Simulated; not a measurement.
# 192-atom supercell of wurtzite AlN, part 3 of 3

PAW. The steps go on from the part before.

### 4 r²SCAN on the same atoms

in.yaml

```yaml
crystal:
  lattice:
    - [12.455264, 0.000000, 0.000000]
    - [0.000000, 16.179862, 0.000000]
    - [0.000000, 0.000000, 9.967057]
  atoms:
    - { symbol: Al, position: [0.125000, 0.055556, 0.248500] }
    - { symbol: Al, position: [0.125000, 0.055556, 0.748500] }
    - { symbol: Al, position: [0.000000, 0.222222, 0.248500] }
    - { symbol: Al, position: [0.000000, 0.222222, 0.748500] }
    # ... 188 atom lines left out here ...
kpoints:
  mp_grid: { grid: [1, 1, 1] }
hamiltonian:
  xc: r2scan
scf:
  occupations: { method: fermi_dirac, width: 0.01 }
output:
  forces: true
  eigenvalues: true
  populations: true
  eigenstates: { kpoints: [[0, 0, 0]], e_range: [-6.0, 6.0], localisation: true }
```

What it wrote:

```text
Pseudopotentials: kind: paw
Functional definition: r2SCAN
  parameter k0 = 0.174
  parameter k1 = 0.065
  parameter a1 = 4.9479
  exchange = r2scan_x(k0 = k0, k1 = k1, a1 = a1)
  correlation = r2scan_c
Crystal: 192 atoms, lattice volume = 2008.606 Å³
Basis set: ecut = 500 eV, 50963 PW (Γ), exchange–correlation on 384×480×300 points (64 copies of the dense FFT grid, shifted against one another)
Bands: 576, of which v1, the nominal top of the filled ones, is band 384 counted from 1 (383 counted from 0)
Symmetry: 192 space group operations
Space group: P63mc (ITA 186), of the structure as read, at distance tolerance 1.3e-4 Å
k-points: 1
Non-local potential: Al, projectors of the file, l = 0: 2, l = 1: 2, l = 2: 1
Non-local potential: N, projectors of the file, l = 0: 2, l = 1: 2, l = 2: 1
PAW form: soft (Blöchl's): semilocal exchange-correlation on the pseudo side does not see the compensation charge
PAW frozen core: Al, regenerated for the run's functional (the file was generated under x = pbe(κ = 0.804, μ = 0.2195149727645171), c = pbe(β = 0.06672455060314922))
PAW frozen core: N, regenerated for the run's functional (the file was generated under x = pbe(κ = 0.804, μ = 0.2195149727645171), c = pbe(β = 0.06672455060314922))
PAW one-centre angular grid: Al, 302 points (default); XC on 160 Gauss nodes
PAW one-centre angular grid: N, 302 points (default); XC on 160 Gauss nodes
Initial density: superposition of atomic densities (neutral atoms: chi_scale 0, normalization atom), corrected by the library's trained network
Initial wavefunctions: pseudopotential atomic-orbital guess
Functional: x = r2scan, c = r2scan; τ floored in thin density (d = 2e-4 eV/Å³)
SCF iter   1: F=—  HF=-89127.318473 eV  |F-HF|=—  |Δ(HF+E_count)|=         —  Δρ=6.81e-3  dr2=9.34e-1  dr2_τ=1.50e1  ethr=1.77e-3  ⟨swp⟩=6.0  Hψ=2645  notcnv=0  defer=70
preconditioner: auto → Resta (q_TF=auto, 2.324 Å⁻¹)  ε∞=3.6  [insulator: Δε(μ)=4.722 eV  Ē_g=14.185 eV  σ=0.010 eV  W_gap=1.00  n_scr=432 (ndim 8)  ℏωp=23.0 eV  f_vac=0.000  D(μ)=0.00/eV (n_scr^D=0)  ε∞_Penn≈3.6]
SCF iter   2: F=—  HF=-89134.144680 eV  |F-HF|=—  |Δ(HF+E_count)|=    6.83e0  Δρ=5.01e-3  dr2=3.79e-1  dr2_τ=9.74e-3  ethr=1.22e-4  ⟨swp⟩=3.0  Hψ=1061  notcnv=0  defer=185
SCF iter   3: F=—  HF=-89134.086100 eV  |F-HF|=—  |Δ(HF+E_count)|=   5.86e-2  Δρ=1.11e-3  dr2=2.19e-2  dr2_τ=1.42e-3  ethr=4.93e-5  ⟨swp⟩=3.0  Hψ=687  notcnv=0  defer=185
SCF iter   4: F=—  HF=-89134.085653 eV  |F-HF|=—  |Δ(HF+E_count)|=   4.47e-4  Δρ=3.03e-4  dr2=2.26e-3  dr2_τ=1.68e-4  ethr=2.85e-6  ⟨swp⟩=2.0  Hψ=779  notcnv=0  defer=185
SCF iter   5: F=—  HF=-89134.085759 eV  |F-HF|=—  |Δ(HF+E_count)|=   1.06e-4  Δρ=6.64e-5  dr2=6.49e-5  dr2_τ=8.62e-6  ethr=2.95e-7  ⟨swp⟩=2.0  Hψ=772  notcnv=0  defer=185
SCF iter   6: F=—  HF=-89134.085479 eV  |F-HF|=—  |Δ(HF+E_count)|=   2.80e-4  Δρ=1.36e-5  dr2=2.49e-6  dr2_τ=1.55e-7  ethr=8.45e-9  ⟨swp⟩=2.0  Hψ=775  notcnv=0  defer=185
SCF iter   7: F=-89134.085480 eV  HF=-89134.085480 eV  |F-HF|=1.65e-8  |Δ(HF+E_count)|=   7.20e-7  Δρ=1.62e-6  dr2=3.50e-8  dr2_τ=2.20e-9  ethr=1.30e-11  ⟨swp⟩=20.0  Hψ=4633  notcnv=0
SCF 1 converged in 7 iterations: F = -89134.085480 eV  dr2 = 3.50e-8
NSCF: frozen V_eff on 1 k-points
SCF converged after 7 iterations
Free energy (F): -89134.085480 eV
Harris-Foulkes:  -89134.085480 eV  (|F-HF|=1.65e-8)
Internal energy: -89134.085480 eV  (E = F + TS)
E sigma→0 (E₀):  -89134.085480 eV
Fermi energy:    9.293253 eV
--- Per-component energies (eV) ---
  E_band       = 1077.620971
  E_kinetic    = 15403.734286
  E_local      = -21589.157437  (includes V_loc(G=0)·N_el)
  E_nonlocal   = 5202.372794
  E_hartree    = 7569.500909
  E_xc         = -9488.360203
  E_vxc        = -11437.985624  (∫ρ·V_xc dr)
  E_paw        = -57833.174915  (= ΣΔE_a)
  E_vpaw       = -2254.731660  (= ΣTr[D̂ρ^β])
  E_aug_tail   = 0.001861  (compensation charges beyond the density's cutoff)
  E_vtau       = 614.369788  (kinetic-family band-sum trace: ∫τ·v_τ [+ j·A + Jᵃ·Aᵃ] dr)
  E_ewald      = -28390.394203
  E_core_change = -8.608573  (= ΣΔE_core)
  E_smearing   = -0.000000  (= −TS)
  E_closure    = -0.000000  (closes the sum)
  Σ components = -89134.085480   (vs F -89134.085480, Δ=0.00e0)
--- Forces (eV/Å), atoms counted from 1 ---
  atom   1  Al    -0.00000000     0.00699574     0.00739350
  atom   2  Al    -0.00000000     0.00699574     0.00739350
  atom   3  Al    -0.00000000     0.00699574     0.00739350
  atom   4  Al    -0.00000000     0.00699574     0.00739350
  atom   5  Al    -0.00000000     0.00699574     0.00739350
  atom   6  Al    -0.00000000     0.00699574     0.00739350
  atom   7  Al     0.00000000     0.00699574     0.00739350
  atom   8  Al    -0.00000000     0.00699574     0.00739350
  atom   9  Al    -0.00000000     0.00699574     0.00739350
  atom  10  Al    -0.00000000     0.00699574     0.00739350
  atom  11  Al    -0.00000000     0.00699574     0.00739350
  atom  12  Al    -0.00000000     0.00699574     0.00739350
  atom  13  Al    -0.00000000     0.00699574     0.00739350
  atom  14  Al    -0.00000000     0.00699574     0.00739350
  atom  15  Al    -0.00000000     0.00699574     0.00739350
  atom  16  Al     0.00000000     0.00699574     0.00739350
  atom  17  Al    -0.00000000     0.00699574     0.00739350
  atom  18  Al     0.00000000     0.00699574     0.00739350
  atom  19  Al    -0.00000000     0.00699574     0.00739350
  atom  20  Al     0.00000000     0.00699574     0.00739350
  atom  21  Al     0.00000000     0.00699574     0.00739350
  atom  22  Al     0.00000000     0.00699574     0.00739350
  atom  23  Al    -0.00000000     0.00699574     0.00739350
  atom  24  Al     0.00000000     0.00699574     0.00739350
  atom  25  Al     0.00000000     0.00699574     0.00739350
  atom  26  Al     0.00000000     0.00699574     0.00739350
  atom  27  Al    -0.00000000     0.00699574     0.00739350
  atom  28  Al     0.00000000     0.00699574     0.00739350
  atom  29  Al    -0.00000000     0.00699574     0.00739350
  atom  30  Al    -0.00000000     0.00699574     0.00739350
  atom  31  Al     0.00000000     0.00699574     0.00739350
  atom  32  Al     0.00000000     0.00699574     0.00739350
  atom  33  Al     0.00000000     0.00699574     0.00739350
  atom  34  Al     0.00000000     0.00699574     0.00739350
  atom  35  Al     0.00000000     0.00699574     0.00739350
  atom  36  Al     0.00000000     0.00699574     0.00739350
  atom  37  Al     0.00000000     0.00699574     0.00739350
  atom  38  Al     0.00000000     0.00699574     0.00739350
  atom  39  Al    -0.00000000     0.00699574     0.00739350
  atom  40  Al    -0.00000000     0.00699574     0.00739350
  atom  41  Al    -0.00000000     0.00699574     0.00739350
  atom  42  Al     0.00000000     0.00699574     0.00739350
  atom  43  Al     0.00000000     0.00699574     0.00739350
  atom  44  Al     0.00000000     0.00699574     0.00739350
  atom  45  Al     0.00000000     0.00699574     0.00739350
  atom  46  Al     0.00000000     0.00699574     0.00739350
  atom  47  Al     0.00000000     0.00699574     0.00739350
  atom  48  Al    -0.00000000     0.00699574     0.00739350
  atom  49  Al    -0.00000000    -0.00699574     0.00739350
  atom  50  Al    -0.00000000    -0.00699574     0.00739350
  atom  51  Al     0.00000000    -0.00699574     0.00739350
  atom  52  Al     0.00000000    -0.00699574     0.00739350
  atom  53  Al     0.00000000    -0.00699574     0.00739350
  atom  54  Al     0.00000000    -0.00699574     0.00739350
  atom  55  Al    -0.00000000    -0.00699574     0.00739350
  atom  56  Al     0.00000000    -0.00699574     0.00739350
  atom  57  Al     0.00000000    -0.00699574     0.00739350
  atom  58  Al     0.00000000    -0.00699574     0.00739350
  atom  59  Al    -0.00000000    -0.00699574     0.00739350
  atom  60  Al    -0.00000000    -0.00699574     0.00739350
  atom  61  Al    -0.00000000    -0.00699574     0.00739350
  atom  62  Al     0.00000000    -0.00699574     0.00739350
  atom  63  Al     0.00000000    -0.00699574     0.00739350
  atom  64  Al     0.00000000    -0.00699574     0.00739350
  atom  65  Al     0.00000000    -0.00699574     0.00739350
  atom  66  Al     0.00000000    -0.00699574     0.00739350
  atom  67  Al    -0.00000000    -0.00699574     0.00739350
  atom  68  Al     0.00000000    -0.00699574     0.00739350
  atom  69  Al     0.00000000    -0.00699574     0.00739350
  atom  70  Al     0.00000000    -0.00699574     0.00739350
  atom  71  Al    -0.00000000    -0.00699574     0.00739350
  atom  72  Al    -0.00000000    -0.00699574     0.00739350
  atom  73  Al    -0.00000000    -0.00699574     0.00739350
  atom  74  Al    -0.00000000    -0.00699574     0.00739350
  atom  75  Al    -0.00000000    -0.00699574     0.00739350
  atom  76  Al     0.00000000    -0.00699574     0.00739350
  atom  77  Al     0.00000000    -0.00699574     0.00739350
  atom  78  Al     0.00000000    -0.00699574     0.00739350
  atom  79  Al     0.00000000    -0.00699574     0.00739350
  atom  80  Al     0.00000000    -0.00699574     0.00739350
  atom  81  Al     0.00000000    -0.00699574     0.00739350
  atom  82  Al    -0.00000000    -0.00699574     0.00739350
  atom  83  Al    -0.00000000    -0.00699574     0.00739350
  atom  84  Al    -0.00000000    -0.00699574     0.00739350
  atom  85  Al     0.00000000    -0.00699574     0.00739350
  atom  86  Al    -0.00000000    -0.00699574     0.00739350
  atom  87  Al     0.00000000    -0.00699574     0.00739350
  atom  88  Al    -0.00000000    -0.00699574     0.00739350
  atom  89  Al     0.00000000    -0.00699574     0.00739350
  atom  90  Al     0.00000000    -0.00699574     0.00739350
  atom  91  Al     0.00000000    -0.00699574     0.00739350
  atom  92  Al     0.00000000    -0.00699574     0.00739350
  atom  93  Al    -0.00000000    -0.00699574     0.00739350
  atom  94  Al     0.00000000    -0.00699574     0.00739350
  atom  95  Al     0.00000000    -0.00699574     0.00739350
  atom  96  Al     0.00000000    -0.00699574     0.00739350
  atom  97  N     -0.00000000    -0.00951276    -0.00706774
  atom  98  N      0.00000000    -0.00951276    -0.00706774
  atom  99  N      0.00000000    -0.00951276    -0.00706774
  atom 100  N      0.00000000    -0.00951276    -0.00706774
  atom 101  N      0.00000000    -0.00951276    -0.00706774
  atom 102  N     -0.00000000    -0.00951276    -0.00706774
  atom 103  N     -0.00000000    -0.00951276    -0.00706774
  atom 104  N     -0.00000000    -0.00951276    -0.00706774
  atom 105  N      0.00000000    -0.00951276    -0.00706774
  atom 106  N      0.00000000    -0.00951276    -0.00706774
  atom 107  N      0.00000000    -0.00951276    -0.00706774
  atom 108  N      0.00000000    -0.00951276    -0.00706774
  atom 109  N      0.00000000    -0.00951276    -0.00706774
  atom 110  N     -0.00000000    -0.00951276    -0.00706774
  atom 111  N      0.00000000    -0.00951276    -0.00706774
  atom 112  N      0.00000000    -0.00951276    -0.00706774
  atom 113  N     -0.00000000    -0.00951276    -0.00706774
  atom 114  N      0.00000000    -0.00951276    -0.00706774
  atom 115  N      0.00000000    -0.00951276    -0.00706774
  atom 116  N      0.00000000    -0.00951276    -0.00706774
  atom 117  N      0.00000000    -0.00951276    -0.00706774
  atom 118  N      0.00000000    -0.00951276    -0.00706774
  atom 119  N      0.00000000    -0.00951276    -0.00706774
  atom 120  N      0.00000000    -0.00951276    -0.00706774
  atom 121  N      0.00000000    -0.00951276    -0.00706774
  atom 122  N      0.00000000    -0.00951276    -0.00706774
  atom 123  N      0.00000000    -0.00951276    -0.00706774
  atom 124  N      0.00000000    -0.00951276    -0.00706774
  atom 125  N      0.00000000    -0.00951276    -0.00706774
  atom 126  N     -0.00000000    -0.00951276    -0.00706774
  atom 127  N      0.00000000    -0.00951276    -0.00706774
  atom 128  N      0.00000000    -0.00951276    -0.00706774
  atom 129  N      0.00000000    -0.00951276    -0.00706774
  atom 130  N      0.00000000    -0.00951276    -0.00706774
  atom 131  N      0.00000000    -0.00951276    -0.00706774
  atom 132  N      0.00000000    -0.00951276    -0.00706774
  atom 133  N      0.00000000    -0.00951276    -0.00706774
  atom 134  N      0.00000000    -0.00951276    -0.00706774
  atom 135  N      0.00000000    -0.00951276    -0.00706774
  atom 136  N      0.00000000    -0.00951276    -0.00706774
  atom 137  N      0.00000000    -0.00951276    -0.00706774
  atom 138  N      0.00000000    -0.00951276    -0.00706774
  atom 139  N      0.00000000    -0.00951276    -0.00706774
  atom 140  N      0.00000000    -0.00951276    -0.00706774
  atom 141  N      0.00000000    -0.00951276    -0.00706774
  atom 142  N      0.00000000    -0.00951276    -0.00706774
  atom 143  N     -0.00000000    -0.00951276    -0.00706774
  atom 144  N      0.00000000    -0.00951276    -0.00706774
  atom 145  N     -0.00000000     0.00951276    -0.00706774
  atom 146  N     -0.00000000     0.00951276    -0.00706774
  atom 147  N      0.00000000     0.00951276    -0.00706774
  atom 148  N     -0.00000000     0.00951276    -0.00706774
  atom 149  N     -0.00000000     0.00951276    -0.00706774
  atom 150  N     -0.00000000     0.00951276    -0.00706774
  atom 151  N     -0.00000000     0.00951276    -0.00706774
  atom 152  N     -0.00000000     0.00951276    -0.00706774
  atom 153  N     -0.00000000     0.00951276    -0.00706774
  atom 154  N     -0.00000000     0.00951276    -0.00706774
  atom 155  N     -0.00000000     0.00951276    -0.00706774
  atom 156  N     -0.00000000     0.00951276    -0.00706774
  atom 157  N      0.00000000     0.00951276    -0.00706774
  atom 158  N     -0.00000000     0.00951276    -0.00706774
  atom 159  N     -0.00000000     0.00951276    -0.00706774
  atom 160  N     -0.00000000     0.00951276    -0.00706774
  atom 161  N      0.00000000     0.00951276    -0.00706774
  atom 162  N     -0.00000000     0.00951276    -0.00706774
  atom 163  N     -0.00000000     0.00951276    -0.00706774
  atom 164  N     -0.00000000     0.00951276    -0.00706774
  atom 165  N     -0.00000000     0.00951276    -0.00706774
  atom 166  N     -0.00000000     0.00951276    -0.00706774
  atom 167  N     -0.00000000     0.00951276    -0.00706774
  atom 168  N     -0.00000000     0.00951276    -0.00706774
  atom 169  N      0.00000000     0.00951276    -0.00706774
  atom 170  N     -0.00000000     0.00951276    -0.00706774
  atom 171  N     -0.00000000     0.00951276    -0.00706774
  atom 172  N     -0.00000000     0.00951276    -0.00706774
  atom 173  N     -0.00000000     0.00951276    -0.00706774
  atom 174  N     -0.00000000     0.00951276    -0.00706774
  atom 175  N     -0.00000000     0.00951276    -0.00706774
  atom 176  N     -0.00000000     0.00951276    -0.00706774
  atom 177  N     -0.00000000     0.00951276    -0.00706774
  atom 178  N     -0.00000000     0.00951276    -0.00706774
  atom 179  N     -0.00000000     0.00951276    -0.00706774
  atom 180  N     -0.00000000     0.00951276    -0.00706774
  atom 181  N     -0.00000000     0.00951276    -0.00706774
  atom 182  N     -0.00000000     0.00951276    -0.00706774
  atom 183  N      0.00000000     0.00951276    -0.00706774
  atom 184  N     -0.00000000     0.00951276    -0.00706774
  atom 185  N     -0.00000000     0.00951276    -0.00706774
  atom 186  N     -0.00000000     0.00951276    -0.00706774
  atom 187  N     -0.00000000     0.00951276    -0.00706774
  atom 188  N     -0.00000000     0.00951276    -0.00706774
  atom 189  N      0.00000000     0.00951276    -0.00706774
  atom 190  N      0.00000000     0.00951276    -0.00706774
  atom 191  N      0.00000000     0.00951276    -0.00706774
  atom 192  N     -0.00000000     0.00951276    -0.00706774
  max |Σ_I F_I| component: 3.13e-2 eV/Å
--- Band table (eV) ---
  k-point 0: bands = [... 372 lower levels ..., "6.3574", "6.3574", "6.3574", "6.5676", "6.5676", "6.5709", "6.5709", "6.6473", "6.6477", "6.7083", "6.7083", "6.8845", "11.7020", "12.7188", "12.7188", "12.8557", "12.8557", "13.0005", "13.0005", "13.1472", "13.1472", "13.1472", "13.1472", "13.1472", ... 180 higher levels ...]
--- Löwdin populations: 192 sites ---
  site symbol       q [e]
     0     Al      1.8501
     1     Al      1.8501
[... 190 atoms left out ...]
  spilling = 0.008791 (of n_electrons = 768.000000)
```

Wall time 8.9 s (1 × data-centre GPU with 8 threads, shared host); peak host memory 4.8 GiB.

Top filled level 6.885 eV, lowest empty level 11.702 eV: 4.82 eV apart at the Γ point alone.

Frontier states and how far they spread:

| level (eV) | spin | filling | atoms sharing it | main element | its share | largest atom |
| --- | --- | --- | --- | --- | --- | --- |
| -0.31 | both | 2.00 | 85.5 | N | 0.86 | – |
| -0.31 | both | 2.00 | 85.5 | N | 0.86 | – |
| -0.24 | both | 2.00 | 124.0 | N | 0.87 | – |
| -0.24 | both | 2.00 | 124.0 | N | 0.87 | – |
| -0.18 | both | 2.00 | 83.9 | N | 0.87 | – |
| -0.18 | both | 2.00 | 83.9 | N | 0.87 | – |
| 0.00 | both | 2.00 | 122.6 | N | 0.88 | – |
| 4.82 | both | 0.00 | 190.3 | N | 0.55 | – |

### 5 What came out

The summary covers parts 1 to 3.

```
 level           time  top filled to lowest empty (eV)  energy (eV/atom)  pressure (GPa)
PBEsol      8 s (GPU)                             4.09         -452.9763           -0.04
 HSE06  1.8 min (GPU)                             5.54         -462.3534               -
r²SCAN    8.9 s (GPU)                             4.82         -464.2400               -
```

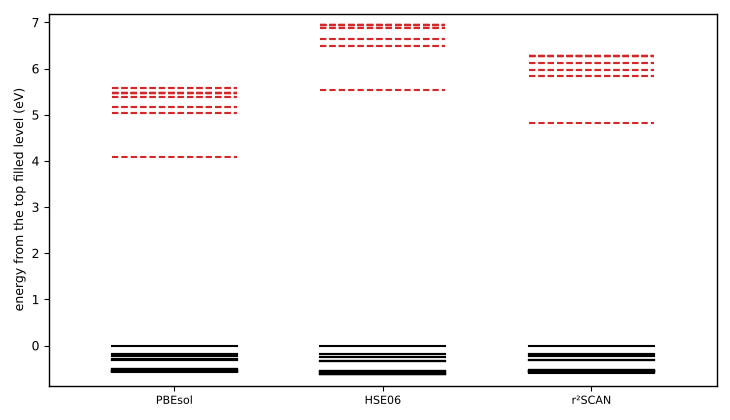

Levels near the gap by PBEsol, HSE06, r²SCAN: filled black, empty red and dashed.

**In words.** At the same k points, PBEsol gives a spacing 1.45 eV smaller and r²SCAN gives a spacing 0.73 eV smaller than the 5.54 eV of HSE06. A measured gap of Al96N96 is 6.034 eV (an exciton energy, a little under the gap; 10 K; quoted in “Self-assembly of well-separated AlN nanowires directly on sputtered metallic TiN films”, 2019, arxiv:1910.07391); the PBEsol 4.09 eV misses it by -32.2 %. 2 values of this kind are on record (6.034 to 6.0343 eV); this one was drawn at random. Other levels miss it by -8 % (HSE06), -20 % (r²SCAN). The calculated gaps hold no lattice vibrations or excitons. Exact exchange costs time: HSE06 ran about 14 times as long as PBEsol on the same kind of device. With one k point the spacing samples only the states that fold onto it, so it can exceed the gap over the zone.
